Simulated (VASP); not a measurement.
## A single sheet of Bi2Se3: what the settings do to the work function

How far does the level below the vacuum of a single sheet of Bi2Se3 depend on the numerical settings, and how far on the functional?

Method: PBE; plane waves and PAW (Se, Bi), in the first sound run; inputs show where later runs differ, in VASP 6.6.1.

### Step 1. Starting point

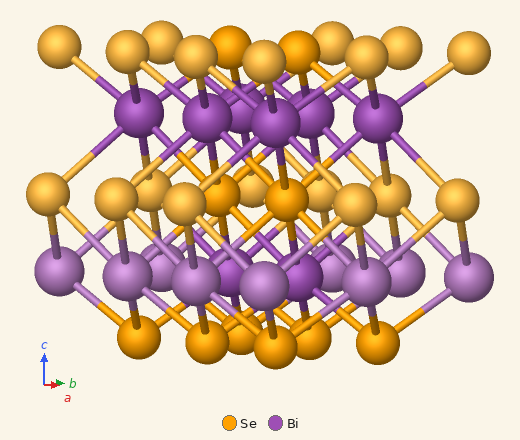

The cell as given, from the side, with the c axis up (selenium orange, bismuth purple). 2×1×1 cells are drawn. Some periodic images of atoms are drawn too.

The cell holds 5 atoms: 3 Se and 2 Bi. Cell: a = 4.143 Å, b = 4.143 Å, c = 21.966 Å, α = 90.0°, β = 90.0°, γ = 120.0°. It derives from Bi2Se3 (Paraguanajuatite). 1 sheet cut from a layered arrangement of the crystal. Vacuum lies along c.

As a file:

```cif
data_structure
_symmetry_space_group_name_H-M 'P 1'
_symmetry_Int_Tables_number 1
_cell_length_a 4.1430
_cell_length_b 4.1430
_cell_length_c 21.9662
_cell_angle_alpha 90.000
_cell_angle_beta 90.000
_cell_angle_gamma 120.000
_cell_volume 326.52
loop_
_atom_site_label
_atom_site_type_symbol
_atom_site_fract_x
_atom_site_fract_y
_atom_site_fract_z
_atom_site_occupancy
Se1 Se 0.33333 0.66667 0.65857 1
Se2 Se 0.66667 0.33333 0.50000 1
Se3 Se 0.00000 0.00000 0.34143 1
Bi4 Bi 0.00000 0.00000 0.58795 1
Bi5 Bi 0.33333 0.66667 0.41205 1
```

### Step 2. The base run

The base run sets the number that all others are held against.

Contents of INCAR:

```
SYSTEM = Bi2Se3
PREC = Normal
ENCUT = 350
EDIFF = 1E-06
NELM = 120
ISMEAR = 0
SIGMA = 0.05
LREAL = .FALSE.
ALGO = Normal
GGA = PE
NBANDS = 20
LORBIT = 11
LWAVE = .FALSE.
LCHARG = .FALSE.
KPAR = 4
LASPH = .TRUE.
IDIPOL = 3
LDIPOL = .TRUE.
DIPOL = 0.5 0.5 0.5
LVHAR = .TRUE.
LVACPOTAV = .TRUE.
NEDOS = 1500
```

Contents of POSCAR:

```
Bi2Se3
1.0
    4.1430000000      0.0000000000      0.0000000000
   -2.0715000000      3.5879432480      0.0000000000
    0.0000000000      0.0000000000     21.9661842666
Se Bi
3 2
Direct
    0.3333333330      0.6666666670      0.6585660980
    0.6666666670      0.3333333330      0.5000000000
    0.0000000000      0.0000000000      0.3414339020
    0.0000000000      0.0000000000      0.5879522560
    0.3333333330      0.6666666670      0.4120477440
```

Contents of KPOINTS:

```
Automatic mesh
0
Gamma
9 9 1
0 0 0
```

The projector-augmented-wave data sets are Se and Bi (PBE family, release 64).

On the command line:

```sh
$ mpirun -np 4 vasp_std
```

The program printed:

```text
[banner, memory and clock lines left out]
running    4 mpi-ranks, on    1 nodes
 distrk:  each k-point on    1 cores,    4 groups
 distr:  one band on    1 cores,    1 groups

 POSCAR found type information on POSCAR SeBi
 POSCAR found :  2 types and       5 ions
 LDA part: xc-table for (Slater+PW92), standard interpolation
 POSCAR, INCAR and KPOINTS ok, starting setup
 FFT: planning ... GRIDC
 FFT: planning ... GRID_SOFT
 FFT: planning ... GRID
 WAVECAR not read
 entering main loop
       N       E                     dE             d eps       ncg     rms          rms(c)
DAV:   1     0.169925396304E+03    0.16993E+03   -0.75980E+03   480   0.755E+02
DAV:   2     0.139380588151E+01   -0.16853E+03   -0.16459E+03   764   0.158E+02
DAV:   3    -0.202247738526E+02   -0.21619E+02   -0.21356E+02   572   0.648E+01
DAV:   4    -0.210405799956E+02   -0.81581E+00   -0.81318E+00   708   0.142E+01
DAV:   5    -0.210524331248E+02   -0.11853E-01   -0.11837E-01   640   0.157E+00    0.662E+00
DAV:   6    -0.201907033868E+02    0.86173E+00   -0.22846E+00   512   0.642E+00    0.364E+00
DAV:   7    -0.201909113674E+02   -0.20798E-03   -0.47978E-01   556   0.360E+00    0.215E+00
DAV:   8    -0.202020939682E+02   -0.11183E-01   -0.80589E-02   536   0.138E+00    0.642E-01
DAV:   9    -0.201994834242E+02    0.26105E-02   -0.75221E-03   616   0.666E-01    0.269E-01
DAV:  10    -0.201998480443E+02   -0.36462E-03   -0.42503E-03   540   0.335E-01    0.125E-01
DAV:  11    -0.201997683412E+02    0.79703E-04   -0.53507E-04   552   0.116E-01    0.757E-02
DAV:  12    -0.201998343012E+02   -0.65960E-04   -0.11005E-04   580   0.580E-02    0.157E-02
DAV:  13    -0.201998575267E+02   -0.23226E-04   -0.10264E-05   600   0.153E-02    0.120E-02
DAV:  14    -0.201999123763E+02   -0.54850E-04   -0.57387E-06   580   0.119E-02    0.672E-03
DAV:  15    -0.201999173802E+02   -0.50039E-05   -0.65636E-07   348   0.456E-03    0.261E-03
DAV:  16    -0.201999599495E+02   -0.42569E-04   -0.20655E-06   468   0.529E-03    0.277E-03
DAV:  17    -0.201999650732E+02   -0.51237E-05   -0.13230E-07   348   0.168E-03    0.245E-03
DAV:  18    -0.201999767996E+02   -0.11726E-04   -0.33487E-07   392   0.236E-03    0.696E-04
DAV:  19    -0.201999795640E+02   -0.27644E-05   -0.62224E-08   332   0.112E-03    0.761E-04
DAV:  20    -0.201999798629E+02   -0.29894E-06   -0.19058E-08   288   0.682E-04
|                                                                             |
|           W    W    AA    RRRRR   N    N  II  N    N   GGGG   !!!           |
|           W    W   A  A   R    R  NN   N  II  NN   N  G    G  !!!           |
|           W    W  A    A  R    R  N N  N  II  N N  N  G       !!!           |
|           W WW W  AAAAAA  RRRRR   N  N N  II  N  N N  G  GGG   !            |
|           WW  WW  A    A  R   R   N   NN  II  N   NN  G    G                |
|           W    W  A    A  R    R  N    N  II  N    N   GGGG   !!!           |
|                                                                             |
|     Did not find any points to average over, which means that no vacuum     |
|     field-free region was found. Please increase the size of  your cell     |
|     in the dimension of the dipole correction to obtain accurate            |
|     workfunction values.                                                    |
|                                                                             |

   1 F= -.20199980E+02 E0= -.20199980E+02  d E =-.265783E-11
```

Wall time 8 s (4 MPI ranks of Intel Xeon 6975P-C (Granite Rapids), shared host); peak memory 0.87 GiB; 28 s of CPU time.

Lines that name or quote the potential files are left out of all logs, and their timing lines are given in words.

Parts of OUTCAR (step 2):

```text
ion  position               nearest neighbor table
   1  0.333  0.667  0.659-   4 2.85   4 2.85   4 2.85
   2  0.667  0.333  0.500-   5 3.07   4 3.07   5 3.07   4 3.07   4 3.07   5 3.07
   3  0.000  0.000  0.341-   5 2.85   5 2.85   5 2.85
   4  0.000  0.000  0.588-   1 2.85   1 2.85   1 2.85   2 3.07   2 3.07   2 3.07
   5  0.333  0.667  0.412-   3 2.85   3 2.85   3 2.85   2 3.07   2 3.07   2 3.07

  LATTYP: Found a hexagonal cell.
 ALAT       =     4.1430000000
 C/A-ratio  =     5.3019995816

 Subroutine GETGRP returns: Found 12 space group operations
 (whereof  6 operations were pure point group operations)

The static configuration has the point symmetry C_3v.
 The point group associated with its full space group is D_3d.

 Found     12 irreducible k-points:

   k-points           NKPTS =     12   k-points in BZ     NKDIM =     12   number of bands    NBANDS=     20

   dimension x,y,z NGX =    20 NGY =   20 NGZ =  108
   dimension x,y,z NGXF=    40 NGYF=   40 NGZF=  216

   ENCUT  =  350.0 eV  25.72 Ry    5.07 a.u.   6.32  6.32 33.51*2*pi/ulx,y,z

   NELECT =      28.0000    total number of electrons

 k-points in reciprocal lattice and weights: Automatic mesh
   0.00000000  0.00000000  0.00000000       0.012
   0.11111111  0.00000000  0.00000000       0.074
   0.22222222 -0.00000000  0.00000000       0.074
   0.33333333 -0.00000000  0.00000000       0.074
   0.44444444 -0.00000000  0.00000000       0.074
   0.11111111  0.11111111  0.00000000       0.074
   0.22222222  0.11111111  0.00000000       0.148
   0.33333333  0.11111111  0.00000000       0.148
   0.44444444  0.11111111  0.00000000       0.074
   0.22222222  0.22222222  0.00000000       0.074
   0.33333333  0.22222222  0.00000000       0.148
   0.33333333  0.33333333  0.00000000       0.025

 dipolmoment           0.000000      0.000000      0.000003 electrons x Angstroem

 average (electrostatic) potential at core
       1 -59.1391       2 -59.0799       3 -59.1392       4 -68.6662       5 -68.6663

 E-fermi :  -1.4808

 k-point     1 :       0.0000    0.0000    0.0000
  band No.  band energies     occupation
    ...
     10      -2.7804      2.00000
     11      -2.4149      2.00000
     12      -2.3744      2.00000
     13      -2.3744      2.00000
     14      -2.1188      2.00000
     15      -0.8353      0.00000
     16       0.4607      0.00000
     17       0.4607      0.00000
     18       0.9520      0.00000
     19       1.4597      0.00000
    ...

 k-point     2 :       0.1111    0.0000    0.0000
  band No.  band energies     occupation
    ...
     10      -2.9269      2.00000
     11      -2.9254      2.00000
     12      -2.3187      2.00000
     13      -1.9731      2.00000
     14      -1.7929      2.00000
     15      -0.2812      0.00000
     16       0.3535      0.00000
     17       0.6548      0.00000
     18       1.0862      0.00000
     19       1.6442      0.00000
    ...

 k-point     3 :       0.2222   -0.0000    0.0000
  band No.  band energies     occupation
    ...
     10      -3.2822      2.00000
     11      -2.9108      2.00000
     12      -2.4529      2.00000
     13      -2.3385      2.00000
     14      -1.7074      2.00000
     15      -0.0171      0.00000
     16       0.9514      0.00000
     17       0.9862      0.00000
     18       1.5387      0.00000
     19       2.0761      0.00000
    ...

  Total        1.5790618      1.5790618      1.4414906      0.0000000      0.0000000     -0.0000000
  in kB        7.7480889      7.7480889      7.0730591      0.0000000      0.0000000     -0.0000000
  external PRESSURE =       7.5230790 kB  Pullay stress =       0.0000000 kB

  energy-cutoff  :      350.00
  volume of cell :      326.52
      direct lattice vectors                 reciprocal lattice vectors
     4.143000000  0.000000000  0.000000000     0.241370987  0.139355604  0.000000000
    -2.071500000  3.587943248  0.000000000     0.000000000  0.278711209  0.000000000
     0.000000000  0.000000000 21.966184267     0.000000000  0.000000000  0.045524520

 POSITION                                       TOTAL-FORCE (eV/Angst)
 -----------------------------------------------------------------------------------
     -0.00000      2.39196     14.46618         0.000000      0.000000      0.248222
      2.07150      1.19598     10.98309        -0.000000     -0.000000      0.000000
      0.00000      0.00000      7.50000         0.000000     -0.000000     -0.248222
      0.00000      0.00000     12.91507        -0.000000      0.000000     -0.070671
     -0.00000      2.39196      9.05112         0.000000     -0.000000      0.070671
 -----------------------------------------------------------------------------------
    total drift:                                0.000000      0.000000      0.000120

  FREE ENERGIE OF THE ION-ELECTRON SYSTEM (eV)
  ---------------------------------------------------
  free  energy   TOTEN  =       -20.1999798629 eV

  energy  without entropy=      -20.1999798629  energy(sigma->0) =      -20.19997986

 vacuum level on the upper side and lower side of the slab         4.248         4.248

 total charge
# of ion       s       p       d       tot
------------------------------------------
    1        1.483   2.283   0.019   3.785
    2        1.470   2.330   0.020   3.820
    3        1.483   2.283   0.019   3.785
    4        1.828   1.521   0.156   3.504
    5        1.828   1.521   0.156   3.504
--------------------------------------------------
tot          8.091   9.938   0.370  18.399

[... 3 further parts left out ...]
```

The gap is read on the k-mesh alone, so it is an upper bound where the band edges lie off the mesh. The data set Bi keeps the semicore shell frozen, which is cheaper and a little less accurate.

This step gave:

| Quantity | Value |
| --- | --- |
| electronic cycles | 20 |
| electrons | 28 |
| free energy (TOTEN) | -20.20 eV |
| Fermi energy | -1.481 eV |
| metallic | no |
| dipole moment | 0, 0, 3.00e-6 e·Å |
| vacuum levels | 4.248, 4.248 eV |
| ionisation potentials of the upper and lower face | 5.955, 5.955 eV |
| electron affinities of the upper and lower face | 5.083, 5.083 eV |
| highest filled level below the vacuum | 5.955 eV |
| gap on the k-mesh | 0.8721 eV |
| least direct gap on the k-mesh | 1.283 eV |

Zero at the Fermi level. Planar average of the electrostatic potential against height:

```csv
height (Å),planar average of the electrostatic potential (eV)
0,5.73
2,5.73
4,5.73
6,5.31
8,-5.33
10,-1.30
12,-1.56
14,-5.35
16,5.35
18,5.73
20,5.73
```

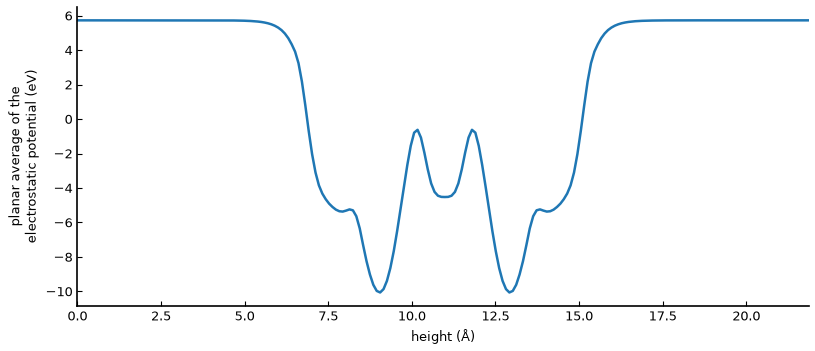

Planar average of the electrostatic potential against height.

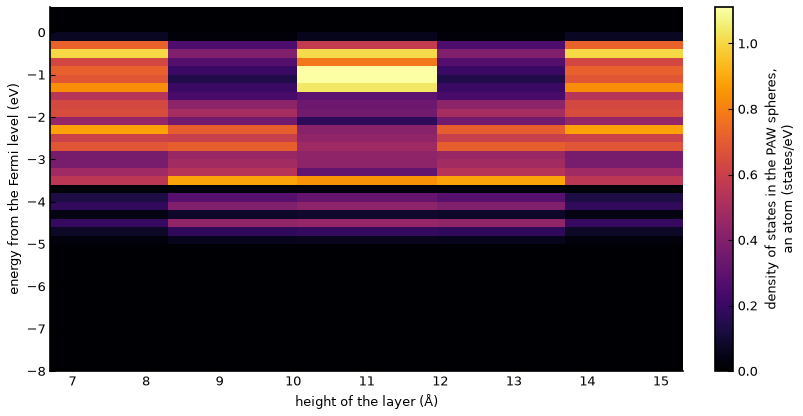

Density of states in the PAW spheres, an atom over height of the layer and energy from the Fermi level.

Force by atom:

```csv
atom,x (eV/Å),y (eV/Å),z (eV/Å),size
Se1,0.000,0.000,0.248,0.248
Se2,0.000,0.000,0.000,0.000
Se3,0.000,0.000,-0.248,0.248
Bi4,0.000,0.000,-0.071,0.071
Bi5,0.000,0.000,0.071,0.071
```

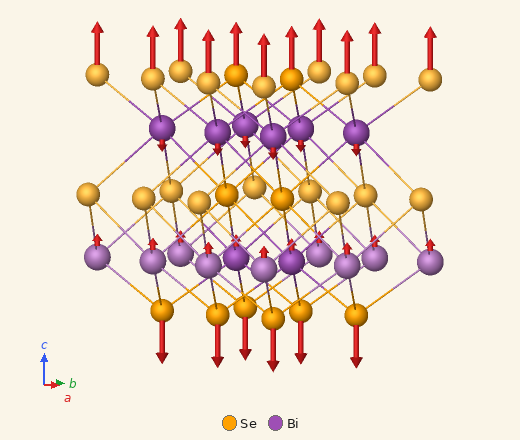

Force as arrows, the longest 0.248 eV/Å. 2×1×1 cells are drawn. Some periodic images of atoms are drawn too.

The highest filled level lies 5.96 eV below the vacuum at the upper face.

The map of layer states is cut here 0.5 eV above the Fermi level, so it leaves out the states above that.

### Step 3. Another mesh, mesh points along a 3, k-mesh 3×3×1

The mesh decides how well the Fermi level or the band edge is found.

INCAR: that of step 2 with these lines changed.

```diff
@@ -14,3 +14,3 @@
 LCHARG = .FALSE.
-KPAR = 4
+NCORE = 4
 LASPH = .TRUE.
@@ -21,2 +21 @@
 LVACPOTAV = .TRUE.
-NEDOS = 1500
```

POSCAR is that of step 2.

Contents of KPOINTS:

```
Automatic mesh
0
Gamma
3 3 1
0 0 0
```

On the command line:

```sh
$ mpirun -np 4 vasp_std
```

The program printed:

```text
[banner, memory and clock lines left out]
running    4 mpi-ranks, on    1 nodes
 distrk:  each k-point on    4 cores,    1 groups
 distr:  one band on    4 cores,    1 groups

 POSCAR found type information on POSCAR SeBi
 POSCAR found :  2 types and       5 ions
 LDA part: xc-table for (Slater+PW92), standard interpolation
 POSCAR, INCAR and KPOINTS ok, starting setup
 FFT: planning ... GRIDC
 FFT: planning ... GRID_SOFT
 FFT: planning ... GRID
 WAVECAR not read
 entering main loop
       N       E                     dE             d eps       ncg     rms          rms(c)
DAV:   1     0.163675357583E+03    0.16368E+03   -0.73251E+03   120   0.739E+02
DAV:   2    -0.216244884734E+01   -0.16584E+03   -0.16316E+03   204   0.157E+02
DAV:   3    -0.204537470284E+02   -0.18291E+02   -0.18141E+02   144   0.614E+01
DAV:   4    -0.210272201212E+02   -0.57347E+00   -0.57193E+00   172   0.120E+01
DAV:   5    -0.210403211358E+02   -0.13101E-01   -0.13096E-01   168   0.151E+00    0.657E+00
DAV:   6    -0.201745061183E+02    0.86582E+00   -0.24716E+00   124   0.645E+00    0.360E+00
DAV:   7    -0.201757014145E+02   -0.11953E-02   -0.47536E-01   136   0.356E+00    0.211E+00
DAV:   8    -0.201871178496E+02   -0.11416E-01   -0.80167E-02   132   0.133E+00    0.616E-01
DAV:   9    -0.201844599047E+02    0.26579E-02   -0.72720E-03   148   0.675E-01    0.258E-01
DAV:  10    -0.201848462672E+02   -0.38636E-03   -0.45957E-03   132   0.321E-01    0.123E-01
DAV:  11    -0.201847611470E+02    0.85120E-04   -0.50637E-04   132   0.117E-01    0.706E-02
DAV:  12    -0.201848238405E+02   -0.62693E-04   -0.13112E-04   140   0.637E-02    0.145E-02
DAV:  13    -0.201848391579E+02   -0.15317E-04   -0.99007E-06   148   0.149E-02    0.112E-02
DAV:  14    -0.201848946054E+02   -0.55447E-04   -0.58834E-06   136   0.122E-02    0.946E-03
DAV:  15    -0.201848951782E+02   -0.57288E-06   -0.12068E-06    72   0.582E-03
 [... a notice as in an earlier step ...]

   1 F= -.20184895E+02 E0= -.20184895E+02  d E =-.223707E-11
```

Wall time 3.2 s (4 MPI ranks); peak memory 0.48 GiB; 11 s of CPU time.

Parts of OUTCAR (step 3):

```text
 Found      3 irreducible k-points:

   k-points           NKPTS =      3   k-points in BZ     NKDIM =      3   number of bands    NBANDS=     20

   NELECT =      28.0000    total number of electrons

 E-fermi :  -1.7222

 k-point     1 :       0.0000    0.0000    0.0000
  band No.  band energies     occupation
    ...
     10      -2.7655      2.00000
     11      -2.4157      2.00000
     12      -2.3730      2.00000
     13      -2.3730      2.00000
     14      -2.1153      2.00000
     15      -0.8324      0.00000
     16       0.4625      0.00000
     17       0.4625      0.00000
     18       0.9392      0.00000
     19       1.4653      0.00000
    ...

 k-point     2 :       0.3333    0.0000    0.0000
  band No.  band energies     occupation
    ...
     10      -3.6079      2.00000
     11      -3.1853      2.00000
     12      -2.7646      2.00000
     13      -2.4292      2.00000
     14      -1.9612      2.00000
     15      -0.0007      0.00000
     16       1.1514      0.00000
     17       1.3261      0.00000
     18       1.7740      0.00000
     19       2.5074      0.00000
    ...

  Total        1.6900122      1.6900122      0.6716009     -0.0000000      0.0000000      0.0000000
  in kB        8.2924964      8.2924964      3.2953893     -0.0000000      0.0000000      0.0000000
  external PRESSURE =       6.6267940 kB  Pullay stress =       0.0000000 kB

 POSITION                                       TOTAL-FORCE (eV/Angst)
 -----------------------------------------------------------------------------------
     -0.00000      2.39196     14.46618        -0.000000      0.000000      0.032106
      2.07150      1.19598     10.98309         0.000000     -0.000000      0.000000
      0.00000      0.00000      7.50000         0.000000     -0.000000     -0.032106
      0.00000      0.00000     12.91507         0.000000     -0.000000      0.120826
     -0.00000      2.39196      9.05112        -0.000000      0.000000     -0.120826
 -----------------------------------------------------------------------------------
    total drift:                                0.000000      0.000000      0.000100

  FREE ENERGIE OF THE ION-ELECTRON SYSTEM (eV)
  ---------------------------------------------------
  free  energy   TOTEN  =       -20.1848951782 eV

  energy  without entropy=      -20.1848951782  energy(sigma->0) =      -20.18489518

 vacuum level on the upper side and lower side of the slab         4.243         4.243

 total charge
# of ion       s       p       d       tot
------------------------------------------
    1        1.484   2.281   0.019   3.784
    2        1.464   2.335   0.020   3.820
    3        1.484   2.281   0.019   3.784
    4        1.824   1.522   0.158   3.505
    5        1.824   1.522   0.158   3.505
--------------------------------------------------
tot          8.080   9.942   0.375  18.397

[... 8 parts as in an earlier step ...]

[... 3 further parts left out ...]
```

A gap read on the k-mesh alone can miss the band edges.

Numbers from this step:

| Quantity | Value |
| --- | --- |
| electronic cycles | 15 |
| free energy (TOTEN) | -20.18 eV |
| Fermi energy | -1.722 eV |
| vacuum levels | 4.243, 4.243 eV |
| ionisation potentials of the upper and lower face | 6.204, 6.204 eV |
| electron affinities of the upper and lower face | 5.075, 5.075 eV |
| highest filled level below the vacuum | 6.204 eV |
| gap on the k-mesh | 1.129 eV |

Force by atom:

```csv
atom,x (eV/Å),y (eV/Å),z (eV/Å),size
Se1,0.000,0.000,0.032,0.032
Se2,0.000,0.000,0.000,0.000
Se3,0.000,0.000,-0.032,0.032
Bi4,0.000,0.000,0.121,0.121
Bi5,0.000,0.000,-0.121,0.121
```

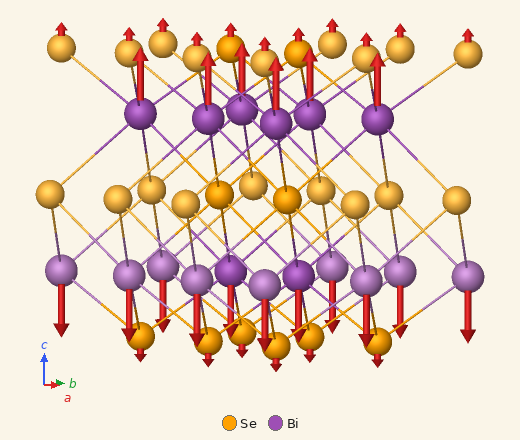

Force as arrows, the longest 0.121 eV/Å. 2×1×1 cells are drawn. Some periodic images of atoms are drawn too.

Against the base run its depth below the vacuum changes by +0.25 eV and the energy by +3.0 meV an atom.

[end of part 1 of 4]

[Lines on the potential files, build, host, timing and source positions are cut from VASP's logs without a mark.]

[Logs are printed without paths, hosts, clocks, repeated set-up lines and the standing remarks that a program may print on its own settings, such as how far it seeks lower states.]

[Hosts, paths, dates, database ids (printed as entryN), source tags and the programs' standing remarks are cut or masked in the printed files.]

[Runs that stopped without an error message from VASP are left out.]

[In band tables of VASP the shares of atoms and orbitals are scaled to a sum of 1 inside the atoms' spheres.]
